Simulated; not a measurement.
# C2H4InN: one molecule under many settings, part 2 of 2

Gaussian basis; the settings change from run to run. The steps go on from the part before.

**6. wB97M-V/STO-3G**

Set apart from the defaults: multiplicity 3, restricted open-shell orbitals, coordinates scaled by 0.96.

Input file in.yaml:

```yaml
crystal:
  periodic: [false, false, false]
  atoms:
    - {symbol: In, position_ang: [-0.916118, 1.534797, -0.185035]}
    - {symbol: C, position_ang: [0.360595, -0.037680, 0.160297]}
    - {symbol: N, position_ang: [1.441834, -0.321419, 0.614243]}
    - {symbol: C, position_ang: [0.670837, -1.416160, 0.090434]}
    - {symbol: H, position_ang: [-0.803677, 2.280128, -1.647617]}
    - {symbol: H, position_ang: [-2.012623, 1.878392, 0.992623]}
    - {symbol: H, position_ang: [0.995569, -1.836152, -0.807617]}
    - {symbol: H, position_ang: [0.263584, -2.081906, 0.782662]}
basis:
  gaussian: {orbitals: STO-3G}
magnetization: {spin_polarized: false, initial_magnetization: 2}
hamiltonian: {xc: {name: wB97M-V}}
```

On the command line:

```sh
$ dft run in.yaml --threads 2 --pin off --events-out ev --progress --plain --max-ram 4352MiB
```

Output:

```text
Functional definition: wB97M-V
  name "wB97M-V"
  cite "Mardirossian & Head-Gordon, J. Chem. Phys. 144, 214110 (2016) doi:10.1063/1.4952647"
  cite "Becke, J. Chem. Phys. 107, 8554 (1997) doi:10.1063/1.475007"
  cite "Vydrov & Van Voorhis, J. Chem. Phys. 133, 244103 (2010) doi:10.1063/1.3521275"
  # Of w^i u^j: cxij and so on, Table III.
  parameter omega = 0.3/bohr
  parameter cx = 0.15
  parameter cx01 = 1.007
  parameter cx10 = 0.259
  parameter css00 = 0.443
  parameter css04 = -1.437
  parameter css10 = -4.535
  parameter css20 = -3.390
  parameter css43 = 4.278
  parameter cos00 = 1.000
  parameter cos10 = 1.358
  parameter cos20 = 2.924
  parameter cos21 = -8.812
  parameter cos60 = -1.390
  parameter cos61 = 9.142
  parameter b = 6.0
  parameter c = 0.01
  gx(w, u) = 1 - cx + cx01*u + cx10*w
  gss(w, u) = css00 + css04*u^4 + css10*w + css20*w^2 + css43*w^4*u^3
  gos(w, u) = cos00 + cos10*w + (cos20 + cos21*u)*w^2 + (cos60 + cos61*u)*w^6
  exchange = spin_sum(e_x_unif_sr(omega)*gx(b97_w, b97_u_x)) + cx*exact_x_sr(omega) + exact_x_lr(omega)
  correlation = spin_sum(e_c_pw_mod_same_spin*gss(b97_w, b97_u_same))
      + integral(e_c_pw_mod_opposite_spin*gos(b97_w_opposite, b97_u_opposite)) + vv10(b, c)
632 factors; integrals over basis functions are off by at most 4.3e-5 eV
157 factors; integrals over basis functions are off by at most 1.2e-6 eV
mean field evaluation 1: about -158266.5958 eV, gradient 2.8e1 eV
mean field evaluation 2: about -158266.5555 eV, gradient 2.8e1 eV
mean field evaluation 4: about -158270.1030 eV, gradient 1.6e1 eV
mean field evaluation 8: about -158271.7595 eV, gradient 1.3e0 eV
mean field evaluation 16: about -158271.7679 eV, gradient 1.0e-3 eV
mean field evaluation 32: about -158271.4953 eV, gradient 4.7e0 eV
mean field -158271.76791656 eV, -5816.3801904763 hartree, gradient 1.3e-5 eV, S^2 2.000000; 3 other end points of the search recorded, 0 dependent functions left out
reference -158271.76794426 eV, -5816.3801914943 hartree; 37, 35 occupied and 9, 11 virtual orbitals, 632 factors
Total energy: -158271.76794426 eV, -5816.3801914943 hartree
```

It took 12 s on 2 threads of Arm Neoverse V1, shared host; peak memory 0.37 GiB.

**7. CCSD/def2-TZVPP**

Set apart from the defaults: the search for lower states set to light.

Input file in.yaml:

```yaml
crystal:
  periodic: [false, false, false]
  atoms:
    - {symbol: In, position_ang: [-0.954290, 1.598746, -0.192745]}
    - {symbol: C, position_ang: [0.375620, -0.039250, 0.166976]}
    - {symbol: N, position_ang: [1.501910, -0.334811, 0.639837]}
    - {symbol: C, position_ang: [0.698788, -1.475167, 0.094202]}
    - {symbol: H, position_ang: [-0.837163, 2.375133, -1.716268]}
    - {symbol: H, position_ang: [-2.096483, 1.956659, 1.033982]}
    - {symbol: H, position_ang: [1.037051, -1.912658, -0.841268]}
    - {symbol: H, position_ang: [0.274567, -2.168652, 0.815273]}
basis:
  gaussian: {orbitals: def2-TZVPP}
hamiltonian: {xc: {name: HF}}
correlation: {method: ccsd}
scf: {lower_state_search: light}
```

The command is unchanged.

Output:

```text
Functional definition: HF
  name "HF"
  cite "Fock, Z. Phys. 61, 126 (1930) doi:10.1007/BF01340294"
  parent pbe
  exchange = exact_x
  correlation = 0
1376 factors; integrals over basis functions are off by at most 8.2e-4 eV
mean field evaluation 1: about -8749.8541 eV, gradient 3.1e1 eV
mean field evaluation 2: about -8750.0437 eV, gradient 3.1e1 eV
mean field evaluation 4: about -8752.8060 eV, gradient 4.6e0 eV
mean field evaluation 8: about -8752.8791 eV, gradient 3.8e-1 eV
mean field evaluation 16: about -8752.8806 eV, gradient 1.8e-6 eV
mean field -8752.88059685 eV, -321.6624290188 hartree, gradient 1.8e-6 eV, S^2 0.000000; 0 other end points of the search recorded, 0 dependent functions left out
7 core orbitals not correlated: weight in the atoms' cores, before any rotation towards them, 1.000 or more for the frozen orbitals, at most 0.000 for the correlated occupied ones
reference -8752.88059685 eV, -321.6624290188 hartree; 15, 15 occupied and 177, 177 virtual orbitals, 1376 factors
second order -21.95429365 eV of doubles, -0.00000000 eV of singles
cycle   1  -21.59228816 eV  change    3.6e-1 eV  update   1.2e-1
cycle   2  -22.24717487 eV  change   -6.5e-1 eV  update   3.5e-2
cycle   3  -22.36065025 eV  change   -1.1e-1 eV  update   1.7e-2
cycle   4  -22.35192146 eV  change    8.7e-3 eV  update   4.7e-3
cycle   5  -22.35200224 eV  change   -8.1e-5 eV  update   2.3e-3
cycle   6  -22.35256549 eV  change   -5.6e-4 eV  update   6.7e-4
cycle   7  -22.35237375 eV  change    1.9e-4 eV  update   3.9e-4
cycle   8  -22.35235118 eV  change    2.3e-5 eV  update   1.6e-4
cycle   9  -22.35238260 eV  change   -3.1e-5 eV  update   7.2e-5
cycle  10  -22.35237852 eV  change    4.1e-6 eV  update   2.7e-5
Total energy: -8775.23297537 eV, -322.4838637783 hartree
```

Run time: 50 s. Hardware: 2 threads of Arm Neoverse V1, shared host; peak memory 2.7 GiB.

T1 0.014.

**8. r2SCAN/def2-mTZVP**

This run has density fitting with def2-universal-jkfit.

Edit in.yaml of step 7 so:

```diff
@@ -12,5 +12,3 @@
 basis:
-  gaussian: {orbitals: def2-TZVPP}
-hamiltonian: {xc: {name: HF}}
-correlation: {method: ccsd}
-scf: {lower_state_search: light}
+  gaussian: {orbitals: def2-mTZVP, fitting: {mean_field: def2-universal-jkfit}}
+hamiltonian: {xc: {name: r2SCAN}}
```

The command is unchanged.

Output:

```text
Functional definition: r2SCAN
  name "r2SCAN"
  cite "Furness, Kaplan, Ning, Perdew & Sun, J. Phys. Chem. Lett. 11, 8208 (2020) doi:10.1021/acs.jpclett.0c02405"
  cite "Furness, Kaplan, Ning, Perdew & Sun, J. Phys. Chem. Lett. 11, 9248 (2020) doi:10.1021/acs.jpclett.0c03077"
  parent r2scan
  parameter k0 = 0.174
  parameter k1 = 0.065
  parameter a1 = 4.9479
  exchange = r2scan_x(k0 = k0, k1 = k1, a1 = a1)
  correlation = r2scan_c
517 factors; integrals over basis functions are off by at most 6.7e-1 eV
mean field evaluation 1: about -8793.0812 eV, gradient 5.6e1 eV
mean field evaluation 2: about -8734.8523 eV, gradient 1.4e2 eV
mean field evaluation 4: about -8799.6311 eV, gradient 2.2e1 eV
mean field evaluation 8: about -8800.6826 eV, gradient 9.2e-2 eV
mean field evaluation 16: about -8800.6896 eV, gradient 6.0e-5 eV
mean field -8800.68960429 eV, -323.4193776361 hartree, gradient 6.0e-5 eV, S^2 0.000000; 0 other end points of the search recorded, 0 dependent functions left out
reference -8800.68962013 eV, -323.4193782183 hartree; 22, 22 occupied and 83, 83 virtual orbitals, 517 factors
Total energy: -8800.68962013 eV, -323.4193782183 hartree
```

Run time: 2.9 s. Hardware: 2 threads of Arm Neoverse V1, shared host; peak memory 0.37 GiB.

**9. CAM-B3LYP/x2c-TZVPPall**

Options: charge +1, multiplicity 2, restricted open-shell orbitals, coordinates scaled by 1.25, finite nuclei, D3(BJ) dispersion, the search for lower states set to off.

Input file in.yaml:

```yaml
crystal:
  periodic: [false, false, false]
  atoms:
    - {symbol: In, position_ang: [-1.192862, 1.998433, -0.240931]}
    - {symbol: C, position_ang: [0.469525, -0.049062, 0.208720]}
    - {symbol: N, position_ang: [1.877388, -0.418514, 0.799796]}
    - {symbol: C, position_ang: [0.873485, -1.843959, 0.117752]}
    - {symbol: H, position_ang: [-1.046454, 2.968916, -2.145334]}
    - {symbol: H, position_ang: [-2.620603, 2.445823, 1.292478]}
    - {symbol: H, position_ang: [1.296313, -2.390823, -1.051585]}
    - {symbol: H, position_ang: [0.343208, -2.710815, 1.019092]}
basis:
  gaussian: {orbitals: x2c-TZVPPall, nuclear_model: gaussian}
total_charge: 1
magnetization: {spin_polarized: false, initial_magnetization: 1}
hamiltonian: {xc: {name: CAM-B3LYP}, dispersion: d3bj}
scf: {lower_state_search: off}
output: {forces: true}
```

The command is unchanged.

Output:

```text
Functional definition: CAM-B3LYP
  name "CAM-B3LYP"
  cite "Yanai, Tew & Handy, Chem. Phys. Lett. 393, 51 (2004) doi:10.1016/j.cplett.2004.06.011"
  cite "Iikura, Tsuneda, Yanai & Hirao, J. Chem. Phys. 115, 3540 (2001) doi:10.1063/1.1383587"
  cite "Becke, Phys. Rev. A 38, 3098 (1988) doi:10.1103/PhysRevA.38.3098"
  cite "Lee, Yang & Parr, Phys. Rev. B 37, 785 (1988) doi:10.1103/PhysRevB.37.785"
  cite "Vosko, Wilk & Nusair, Can. J. Phys. 58, 1200 (1980) doi:10.1139/p80-159"
  parameter alpha = 0.19
  parameter beta = 0.46
  parameter omega = 0.33/bohr
  parameter ac = 0.81
  # Exact exchange under (alpha + beta erf(omega r))/r, Becke's under what is left of 1/r.
  exchange = (1 - alpha - beta)*b88_x + beta*b88_x_sr(omega) + alpha*exact_x + beta*exact_x_lr(omega)
  correlation = (1 - ac)*vwn5_c + ac*lyp_c
these checks for a lower state are left out or cut short: stability, starts, cluster_reference, orbital_swaps, neighbouring_geometries, increment
1406 factors; their error is unknown
297 factors; integrals over basis functions are off by at most 5.1e-5 eV
mean field evaluation 1: about -163612.2538 eV, gradient 8.9e1 eV
mean field evaluation 2: about -163163.2857 eV, gradient 2.3e2 eV
mean field evaluation 4: about -163642.1137 eV, gradient 4.4e1 eV
mean field evaluation 8: about -163647.5037 eV, gradient 3.1e0 eV
mean field evaluation 16: about -163647.8362 eV, gradient 5.4e-3 eV
mean field evaluation 32: about -163647.8362 eV, gradient 1.4e-6 eV
mean field -163647.83616457 eV, -6013.9470545605 hartree, gradient 1.4e-6 eV, S^2 0.750000; 0 other end points of the search recorded, 0 dependent functions left out
the calculation of the forces begins
reference -163647.83631235 eV, -6013.9470599914 hartree; 36, 35 occupied and 173, 174 virtual orbitals, 1406 factors
Total energy: -163647.96913535 eV, -6013.9519411465 hartree
Relativity: scalar
Atom 0 at    -1.192862     1.998433    -0.240931 Å, force    -1.342921     1.315305    -0.415113 eV/Å
Atom 1 at     0.469525    -0.049062     0.208720 Å, force     9.757022    -4.087460     3.861093 eV/Å
Atom 2 at     1.877388    -0.418514     0.799796 Å, force   -11.037260     0.689973    -4.973799 eV/Å
Atom 3 at     0.873485    -1.843959     0.117752 Å, force     0.257313    -1.151601    -0.062197 eV/Å
Atom 4 at    -1.046454     2.968916    -2.145334 Å, force     0.084915    -1.328039     2.173823 eV/Å
Atom 5 at    -2.620603     2.445823     1.292478 Å, force     1.820937    -0.751192    -1.617414 eV/Å
Atom 6 at     1.296313    -2.390823    -1.051585 Å, force    -1.369416     2.119282     3.991177 eV/Å
Atom 7 at     0.343208    -2.710815     1.019092 Å, force     1.829409     3.193733    -2.957569 eV/Å
Dipole moment:     0.012053    -0.804194    -0.118489 e Å
Checks for a lower state left out: stability, starts, cluster_reference, orbital_swaps, neighbouring_geometries, increment
```

Wall time 11 s (2 threads of Arm Neoverse V1, shared host); peak memory 0.68 GiB.

Largest force 12.126 eV/Å.

**10. The runs in one table**

| level | charge | multiplicity | geometry | functions | energy (eV) | time |
| --- | --- | --- | --- | --- | --- | --- |
| wPBEh/def2-TZVPP | 0 | 1 | relaxed | 199 | -8797.315 | 6.5 s |
| r2SCANh/def2-SVP | 0 | 1 | relaxed | 88 | -8796.181 | 6.5 s |
| revPBE0/def2-mTZVPP | 0 | 1 | relaxed | 118 | -8800.867 | 10 s |
| PBE0-DH/def2-TZVPP | 1 | 2 | relaxed | 199 | -8785.887 | 29 s |
| wB97M-V/STO-3G | 0 | 3 | scaled | 46 | -158271.768 | 12 s |
| CCSD/def2-TZVPP | 0 | 1 | relaxed | 199 | -8775.233 | 50 s |
| r2SCAN/def2-mTZVP | 0 | 1 | relaxed | 105 | -8800.690 | 2.9 s |
| CAM-B3LYP/x2c-TZVPPall | 1 | 2 | scaled | 209 | -163647.969 | 11 s |

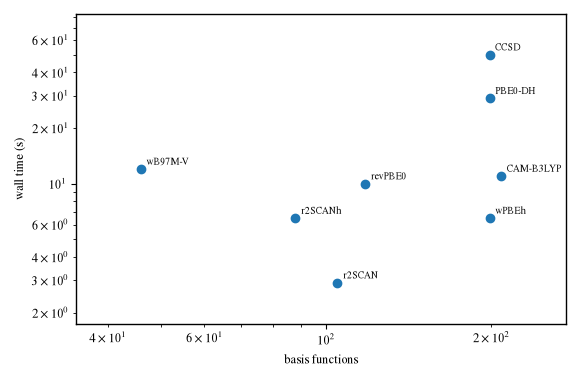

Wall time against the number of basis functions (shared host).

**11. What came out**

This closing draws on all 2 parts.

| quantity | value |
| --- | --- |
| runs | 8 |
| quickest | r2SCAN/def2-mTZVP, 2.9 s |
| slowest | CCSD/def2-TZVPP, 50 s |
| spread of total energies, same state and geometry | 25.6 eV |
| dipole, same state and geometry | 2.58 to 2.59 D |

What this shows: Run time spans a factor of 17, from r2SCAN/def2-mTZVP to CCSD/def2-TZVPP. The jobs differ in tasks and options as well as level. Total energies at one charge and spin differ by 26 eV between levels, so only differences within one level mean anything. At the PBE0-D4/def2-TZVP geometry and in the same state, runs without warnings or point charges leave forces up to 0.42 eV/Å (r2SCANh/def2-SVP). At that geometry and state the dipole changes by 1 % between the lowest and highest value.
